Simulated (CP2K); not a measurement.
# PBE/TZV2P-MOLOPT-PBE-GTH (core potential) run of PF3 (phosphorus trifluoride)

What is the energy change on altering one bond length of PF3 (phosphorus trifluoride) at PBE/TZV2P-MOLOPT-PBE-GTH (core potential)? 

The calculation is run with CP2K 2026.2.

1 further run of the same task is left out (it didn't finish).

**The experiment to reproduce.**

NIST CCCBDB quotes, for the gas: dipole moment 1.03 D.

The results are compared with them further down.

### Step 1. Starting point

PF3 has 4 atoms, charge 0, and is taken as a singlet. SMILES: `FP(F)F`. The coordinates come from a PBE0-D4/def2-TZVP relaxation.

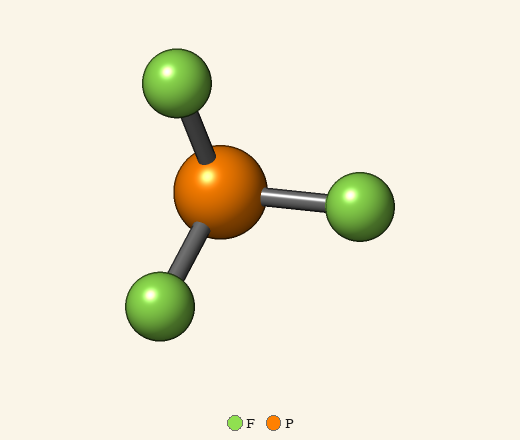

Viewed from a chosen angle; fluorine green, phosphorus orange.

### Step 2. The energy at PBE/TZV2P-MOLOPT-PBE-GTH (core potential)

The input, run.inp:

```
&GLOBAL
 PROJECT_NAME run
 RUN_TYPE ENERGY
 PRINT_LEVEL MEDIUM
&END

&FORCE_EVAL
 METHOD Quickstep
 &DFT
  BASIS_SET_FILE_NAME BASIS_MOLOPT_UZH
  POTENTIAL_FILE_NAME POTENTIAL_UZH
  CHARGE 0
  MULTIPLICITY 1
  # Quickstep
  &QS
   METHOD GPW
   EPS_DEFAULT 1.0E-10
  &END
  &MGRID
   CUTOFF 400
   REL_CUTOFF 50
   NGRIDS 4
  &END
  # no periodic images
  &POISSON
   PERIODIC NONE
   POISSON_SOLVER WAVELET
  &END
  # SCF settings
  &SCF
   SCF_GUESS ATOMIC
   EPS_SCF 1.0E-06
   MAX_SCF 150
   ADDED_MOS 10
   &DIAGONALIZATION
    ALGORITHM STANDARD
   &END
   &MIXING
    METHOD PULAY_MIXING
    ALPHA 0.3
    NBUFFER 8
   &END
  &END
  &XC
   &XC_FUNCTIONAL PBE
   &END
  &END
  # extra output
  &PRINT
   &MOMENTS
    PERIODIC F
    REFERENCE COM
    MAX_MOMENT 1
   &END
   &MO ON
    ENERGIES T
    OCCUPATION_NUMBERS T
    NDIGITS 6
    &EACH
     QS_SCF 0
    &END
    ADD_LAST NUMERIC
   &END
   &HIRSHFELD OFF
   &END
  &END
 &END
 # atoms, cell and kinds
 &SUBSYS
  # vacuum box
  &CELL
   ABC [angstrom] 11.9 11.9 11.9
   PERIODIC NONE
  &END
  &COORD
   F      6.898150     5.112450     6.752250
   P      5.766250     6.090250     6.270050
   F      5.001850     5.079150     5.340850
   F      6.588750     6.820850     5.147750
  &END
  &KIND F
   BASIS_SET TZV2P-MOLOPT-PBE-GTH-q7
   POTENTIAL GTH-PBE-q7
  &END
  &KIND P
   BASIS_SET TZV2P-MOLOPT-PBE-GTH-q5
   POTENTIAL GTH-PBE-q5
  &END
 &END
&END
```

Started as:

```console
$ OMP_NUM_THREADS=1 cp2k.psmp run.inp > run.out
```

The log of the run:

```text
CP2K| version string:                                       CP2K version 2026.2
[...]
 GLOBAL| Method name                                                        CP2K
[...]
 GLOBAL| Run type                                                         ENERGY
[...]
 DFT| Spin restricted Kohn-Sham (RKS) calculation                            RKS
 DFT| Multiplicity                                                             1
[...]
 DFT| Charge                                                                   0
[...]
 FUNCTIONAL| PBE:
 QS| Method:                                                                 GPW
[...]
 QS| Density cutoff [a.u.]:                                                200.0
[...]
 QS| Relative density cutoff [a.u.]:                                        25.0
[...]
                             - Atoms:                                          4
[...]
                             - Spherical basis functions:                    116
[...]
 Number of electrons:                                                         26
[...]
     1 NoMix/Diag. 0.30E+00    3.4     0.41262828       -79.4710887986 -7.95E+01
[...]
    14 Pulay/Diag. 0.30E+00    3.4     0.00000065       -79.4245220848 -5.59E-06
  *** SCF run converged in    14 steps ***
[...]
  Overlap energy of the core charge distribution:               0.00000002305969
  Self energy of the core charge distribution:               -209.45586658676342
  Core Hamiltonian energy:                                     58.14425044154871
  Hartree energy:                                              87.62826681900872
  Exchange-correlation energy:                                -15.74117278170009
  Total energy:                                               -79.42452208484639
[...]
                     Mulliken Population Analysis
 #  Atom  Element  Kind  Atomic population                           Net charge
       1     F        1          7.244803                             -0.244803
       2     P        2          4.265489                              0.734511
       3     F        1          7.244873                             -0.244873
       4     F        1          7.244835                             -0.244835
 # Total charge                             26.000000                  0.000000
[...]
  Dipole moment [Debye]
    X= -0.4413023E+00 Y=  0.4660223E+00 Z=  0.5812067E+00  Total=      0.8658670
 ENERGY| Total FORCE_EVAL ( QS ) energy [hartree]            -79.424522084846387
[...]
```

Run time: 49 s. Hardware: 1 thread of Arm Neoverse V1, shared host; peak memory 1.9 GiB.

### Step 3. The distorted shape at the same level

The input, run.inp:

```
&GLOBAL
    PROJECT_NAME run
    RUN_TYPE ENERGY
    PRINT_LEVEL MEDIUM
&END

&FORCE_EVAL
    METHOD QS
    &DFT
        BASIS_SET_FILE_NAME BASIS_MOLOPT_UZH
        POTENTIAL_FILE_NAME POTENTIAL_UZH
        ! Quickstep
        &QS
            METHOD GPW
            EPS_DEFAULT 1.0E-10
        &END
        &MGRID
            CUTOFF 400
            REL_CUTOFF 50
            NGRIDS 4
        &END
        &POISSON
            PERIODIC NONE
            POISSON_SOLVER WAVELET
        &END
        &SCF
            SCF_GUESS ATOMIC
            EPS_SCF 1.0E-06
            MAX_SCF 30
            &OT
                MINIMIZER DIIS
                PRECONDITIONER FULL_ALL
            &END
            &OUTER_SCF
                EPS_SCF 1.0E-06
                MAX_SCF 10
            &END
        &END
        ! functional
        &XC
            &XC_FUNCTIONAL PBE
            &END
        &END
        ! extra output
        &PRINT
            &MOMENTS
                PERIODIC F
                REFERENCE COM
                MAX_MOMENT 1
            &END
            &MO_CUBES
                NLUMO 3
                NHOMO -1
                WRITE_CUBE F
            &END
            &HIRSHFELD OFF
            &END
        &END
    &END
    ! structure
    &SUBSYS
        ! box in angstrom
        &CELL
            ABC 12.2 12.2 12.2
            PERIODIC NONE
        &END
        &COORD
            SCALED T
            F    0.57354213   0.41637627   0.58875738
            P    0.48076344   0.49652381   0.54923279
            F    0.41810770   0.41364676   0.47306885
            F    0.58189230   0.58635324   0.41124262
        &END
        &KIND F
            BASIS_SET TZV2P-MOLOPT-PBE-GTH-q7
            POTENTIAL GTH-PBE-q7
        &END
        &KIND P
            BASIS_SET TZV2P-MOLOPT-PBE-GTH-q5
            POTENTIAL GTH-PBE-q5
        &END
    &END
&END
```

Started as:

```console
$ OMP_NUM_THREADS=1 cp2k.psmp run.inp > run.out
```

The log of the run:

```text
CP2K| version string:                                       CP2K version 2026.2
[...]
 GLOBAL| Method name                                                        CP2K
[...]
 GLOBAL| Run type                                                         ENERGY
[...]
 DFT| Spin restricted Kohn-Sham (RKS) calculation                            RKS
 DFT| Multiplicity                                                             1
[...]
 DFT| Charge                                                                   0
[...]
 FUNCTIONAL| PBE:
 QS| Method:                                                                 GPW
[...]
 QS| Density cutoff [a.u.]:                                                200.0
[...]
 QS| Relative density cutoff [a.u.]:                                        25.0
[...]
                             - Atoms:                                          4
[...]
                             - Spherical basis functions:                    116
[...]
 Number of electrons:                                                         26
[...]
     1 OT DIIS     0.15E+00    3.7     0.19329591       -77.0885046919 -7.71E+01
[...]
     5 OT DIIS     0.15E+00    2.9     0.00000041       -79.3329346496 -2.69E-09
  *** SCF run converged in     5 steps ***
[...]
  Overlap energy of the core charge distribution:               0.00000001536957
  Self energy of the core charge distribution:               -209.45586658676342
  Core Hamiltonian energy:                                     57.56573668421253
  Hartree energy:                                              88.11249051355044
  Exchange-correlation energy:                                -15.55529527599302
  Total energy:                                               -79.33293464962388
[...]
                     Mulliken Population Analysis
 #  Atom  Element  Kind  Atomic population                           Net charge
       1     F        1          7.191371                             -0.191371
       2     P        2          4.103218                              0.896782
       3     F        1          7.191251                             -0.191251
       4     F        1          7.514160                             -0.514160
 # Total charge                             26.000000                  0.000000
[...]
  Dipole moment [Debye]
    X= -0.2455064E+01 Y= -0.1509412E+01 Z=  0.3336911E+01  Total=      4.4091534
[...]
 WARNING : did not converge in ot_eigensolver
 number of iterations          299  exceeded maximum
 current gradient / target gradient   2.7141448835461592E-005  /    1.0000000000000001E-005
[...]
 HOMO - LUMO gap [eV] :    2.751002
 ENERGY| Total FORCE_EVAL ( QS ) energy [hartree]            -79.332934649623880
[...]
```

Run time: 1.8 min. Hardware: 1 thread of Arm Neoverse V1, shared host; peak memory 1.2 GiB.

### Step 4. Outcome

At PBE/TZV2P-MOLOPT-PBE-GTH (core potential):

| quantity | value |
| --- | --- |
| first shape: total energy | -79.42452 Eh |
| first shape: dipole moment | 0.87 D |
| first shape: HOMO energy | -7.82 eV |
| first shape: LUMO energy | -1.23 eV |
| first shape: HOMO–LUMO gap | 6.59 eV |
| distorted shape: total energy | -79.33293 Eh |
| distorted shape: dipole moment | 4.41 D |
| distorted shape: HOMO energy | -7.30 eV |
| distorted shape: LUMO energy | -4.55 eV |
| distorted shape: HOMO–LUMO gap | 2.75 eV |
| energy change with the P2–F4 bond stretched from 1.572 to 2.357 Å | 2.492 eV |

In words: With the P2–F4 bond stretched from 1.572 to 2.357 Å the energy rises by 2.49 eV (240 kJ/mol). The first shape isn't relaxed at this level, so the change isn't measured from a minimum. A restricted reference can't describe the breaking bond well at this length. The measured dipole moment is 1.03 D (NIST CCCBDB); the computed value is 0.16 D (16 %) too low.
